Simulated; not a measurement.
# Single-point calculation, with input and output: ZnSe

System: ZnSe (2 atoms in the cell).
Method: DFT PBEsol, scalar-relativistic, plane waves, PAW, no spin polarisation.

The structure derives from an entry of the Crystallography Open Database. Figures and captions count atoms from 1; the log counts them from 0 in places.

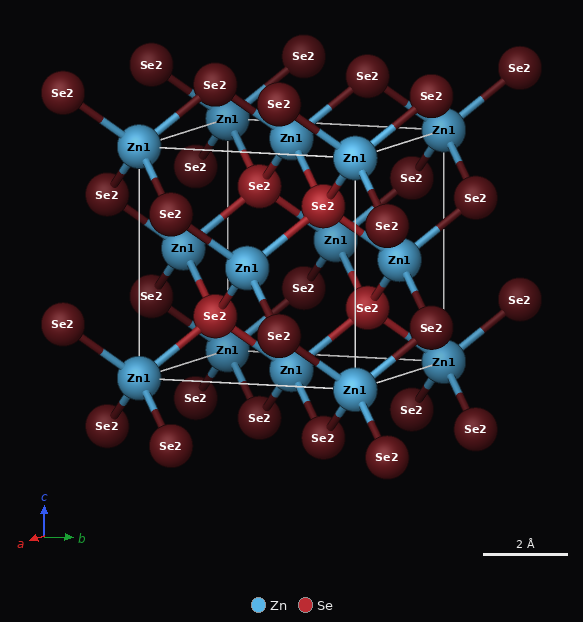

**Figure 1.** The structure (ball-and-stick view of the cell 4 times as large as that of the calculation, set on its symmetry axes, seen slightly off an axis; neighbours outside the cell are drawn fainter; atoms are numbered from 1 in the order of the input). Near neighbours in the crystal (not all of them lie inside the picture): Zn has 4 Se at 2.42 Å; Se has 4 Zn at 2.42 Å.

Results in brief

- outcome: converged
- space group (tolerance 0.01 Å): F-43m (216)
- electrons treated: 28
- free energy: −8706.4507 eV
- Fermi energy: 7.186 eV
- gap on the k-point mesh: 1.32 eV
- pressure: 1.39 GPa
- largest force (length of the vector): under 0.001 eV/Å
- hardware: 1 thread of Intel Xeon @ 2.70GHz, 189 GiB of memory available, shared host
- wall time: 2.6 s
- peak memory: 0.34 GiB

Input
```yaml
crystal:
  lattice:
    - [0.0, 2.7976963223, 2.7976963223]
    - [2.7976963223, 0.0, 2.7976963223]
    - [2.7976963223, 2.7976963223, 0.0]
  atoms:
    - { symbol: Zn, position: [0.0, 0.0, 0.0] }
    - { symbol: Se, position: [0.25, 0.25, 0.25] }
basis:
  ecutwfc: 420
kpoints:
  mp_grid: { grid: [8, 8, 8] }
hamiltonian:
  xc: pbesol
scf:
  occupations: { method: fixed }
output:
  forces: true
  stress: true
  eigenvalues: true
```

Launched with:
```bash
dft run input.yaml --threads 1 --pin off --max-ram 2560MiB --backend cpu --events-out ev --progress --plain --runs-dir out
```

The program's output
```
Engine: dft, x86_64-unknown-linux-gnu
Pseudopotentials: kind: paw
Pseudopotential: Zn, paw, valence charge 12, recommended cutoff 420 eV (normal), Zn.paw
Pseudopotential: Se, paw, valence charge 16, recommended cutoff 420 eV (normal), Se.paw
Functional definition: PBEsol
  exchange = pbesol_x
  correlation = pbesol_c
Crystal: 2 atoms, lattice volume = 43.796 Å³
Basis set: ecut = 420 eV, 869 PW (Γ), exchange–correlation on 54×54×54 points (8 copies of the dense FFT grid, shifted against one another)
Bands: 18, of which v1, the nominal top of the filled ones, is band 14 counted from 1 (13 counted from 0)
Symmetry: 24 space group operations
Space group: F-43m (ITA 216), of the structure as read, at distance tolerance 3.5e-5 Å
k-points: 29 of 512 (time reversal used)
Non-local potential: Zn, projectors of the file, l = 0: 2, l = 1: 2, l = 2: 3, l = 3: 1
Non-local potential: Se, projectors of the file, l = 0: 2, l = 1: 2, l = 2: 3, l = 3: 1
PAW form: soft (Blöchl's): semilocal exchange-correlation on the pseudo side does not see the compensation charge
PAW frozen core: Zn, regenerated for the run's functional, and the local potential with it (the file was generated under x = pbe(κ = 0.804, μ = 0.2195149727645171), c = pbe(β = 0.06672455060314922))
PAW frozen core: Se, regenerated for the run's functional, and the local potential with it (the file was generated under x = pbe(κ = 0.804, μ = 0.2195149727645171), c = pbe(β = 0.06672455060314922))
PAW one-centre angular grid: Zn, 590 points (default); XC on 64 Gauss nodes
PAW one-centre angular grid: Se, 590 points (default); XC on 64 Gauss nodes
Initial density: superposition of atomic densities (neutral atoms: chi_scale 0, normalization atom), corrected by the library's trained network
Initial wavefunctions: pseudopotential atomic-orbital guess
Functional: x = pbesol(κ = 0.804, μ = 0.12345679012345678), c = pbesol(β = 0.046)
SCF iter   1: F=—  HF=-8706.453115 eV  |F-HF|=—  |Δ(HF+E_count)|=         —  Δρ=4.00e-3  dr2=6.63e-3  ethr=1.77e-3  ⟨swp⟩=4.9  Hψ=2403  notcnv=0  defer=46
preconditioner: auto → none  [insulator: Δε(μ)=1.291 eV  Ē_g=12.007 eV  n_scr=14 (ndim 8)  ℏωp=23.8 eV  f_vac=0.108  ε∞_Penn≈4.9]
SCF iter   2: F=—  HF=-8706.450764 eV  |F-HF|=—  |Δ(HF+E_count)|=   2.35e-3  Δρ=1.02e-3  dr2=2.83e-4  ethr=2.37e-5  ⟨swp⟩=2.1  Hψ=1067  notcnv=0  defer=54
SCF iter   3: F=—  HF=-8706.450699 eV  |F-HF|=—  |Δ(HF+E_count)|=   6.49e-5  Δρ=8.36e-4  dr2=1.73e-4  ethr=1.01e-6  ⟨swp⟩=2.0  Hψ=817  notcnv=0  defer=53
SCF iter   4: F=—  HF=-8706.450673 eV  |F-HF|=—  |Δ(HF+E_count)|=   2.57e-5  Δρ=2.90e-4  dr2=2.18e-5  ethr=6.16e-7  ⟨swp⟩=2.0  Hψ=676  notcnv=0  defer=9
SCF iter   5: F=—  HF=-8706.450677 eV  |F-HF|=—  |Δ(HF+E_count)|=   4.37e-6  Δρ=6.51e-5  dr2=1.08e-6  ethr=7.77e-8  ⟨swp⟩=2.5  Hψ=744  notcnv=0
SCF iter   6: F=-8706.450678 eV  HF=-8706.450678 eV  |F-HF|=1.65e-8  |Δ(HF+E_count)|=   5.84e-7  Δρ=7.92e-6  dr2=1.86e-8  ethr=3.57e-10  ⟨swp⟩=5.4  Hψ=2796  notcnv=0
SCF 1 converged in 6 iterations: F = -8706.450678 eV  dr2 = 1.86e-8
  greatest PAW one-centre occupation: 1.000 electrons in one spin orbital (limit 2), on the Se atom at site 1 (counted from 0), in its partial waves of l = 2
```

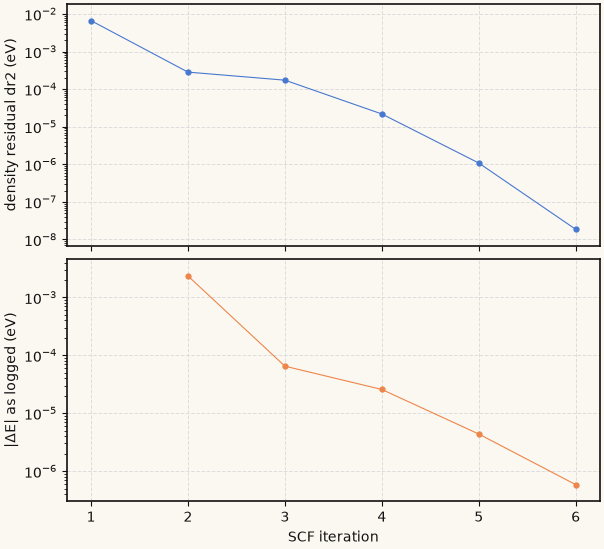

**Figure 2.** Convergence of the self-consistent field: density residual dr2 and size of the energy change against the SCF iteration. The residual falls at every step.

```
SCF converged after 6 iterations
Free energy (F): -8706.450678 eV
Harris-Foulkes:  -8706.450678 eV  (|F-HF|=1.65e-8)
Internal energy: -8706.450678 eV  (E = F + TS)
E sigma→0 (E₀):  -8706.450678 eV
Fermi energy:    7.185631 eV
--- Per-component energies (eV) ---
  E_band       = -374.226372
  E_kinetic    = 250.937178
  E_local      = -4336.551785  (includes V_loc(G=0)·N_el)
  E_nonlocal   = 22.385816
  E_hartree    = 2008.979501
  E_xc         = -239.496994
  E_vxc        = -151.260953  (∫ρ·V_xc dr)
  E_paw        = -3658.453204  (= ΣΔE_a)
  E_vpaw       = -177.698106  (= ΣTr[D̂ρ^β])
  E_aug_tail   = -0.000959  (compensation charges beyond the density's cutoff)
  E_ewald      = -2756.056036
  E_core_change = 1.805805  (= ΣΔE_core)
  E_smearing   = -0.000000  (= −TS)
  E_closure    = -0.000000  (closes the sum)
  Σ components = -8706.450678   (vs F -8706.450678, Δ=0.00e0)
--- Forces (eV/Å), atoms counted from 1 ---
  atom   1  Zn     0.00000000    -0.00000000    -0.00000000
  atom   2  Se    -0.00000000    -0.00000000    -0.00000000
  max |Σ_I F_I| component: 1.71e-16 eV/Å
--- Stress (GPa, compression-positive) ---
        1.388604       0.000000      -0.000000
        0.000000       1.388604       0.000000
       -0.000000       0.000000       1.388604
  P = ⅓ Tr σ = 1.3886 GPa (13.886 kbar)
--- Band table (eV; the first three rows and the last of 29) ---
  k-point 0: bands = ["-39.8082", "-39.8082", "-39.8082", "-39.8030", "-39.8030", "-6.3585", "0.4821", "0.4821", "0.4821", "0.8899", "0.8899", "7.1856", "7.1856", "7.1856", "8.5057", "12.9161", "12.9161", "12.9161"]
  k-point 1: bands = ["-39.8082", "-39.8081", "-39.8081", "-39.8029", "-39.8029", "-6.2494", "0.4853", "0.4994", "0.4994", "0.8882", "0.8882", "5.8125", "7.0206", "7.0206", "9.5073", "12.8675", "13.1848", "13.1848"]
  k-point 2: bands = ["-39.8081", "-39.8081", "-39.8081", "-39.8029", "-39.8029", "-5.9647", "0.5333", "0.5375", "0.5375", "0.8896", "0.8896", "4.0045", "6.6709", "6.6709", "9.9371", "13.5740", "13.5740", "13.7546"]
  k-point 28: bands = ["-39.8081", "-39.8080", "-39.8077", "-39.8030", "-39.8028", "-5.1938", "0.5982", "0.7107", "0.8461", "0.8567", "1.2222", "2.2786", "4.2290", "4.2982", "12.5458", "12.8815", "14.1379", "14.7654"]
```

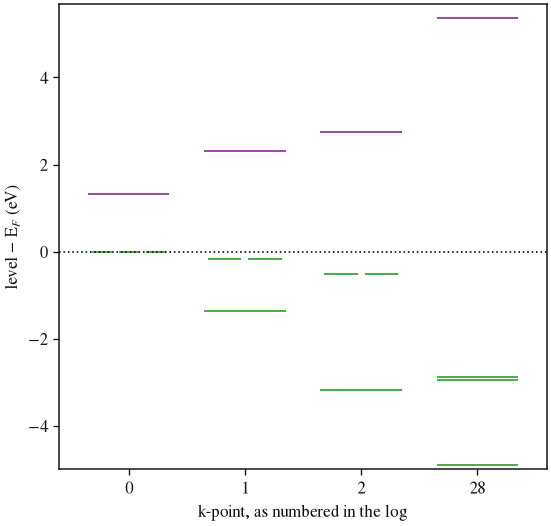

**Figure 3.** Kohn–Sham levels near the Fermi level (dotted) at the few k-points that the log prints; levels within 0.02 eV of each other stand side by side. Among these points the highest filled and lowest empty levels are 1.32 eV apart, which is the gap on the mesh.
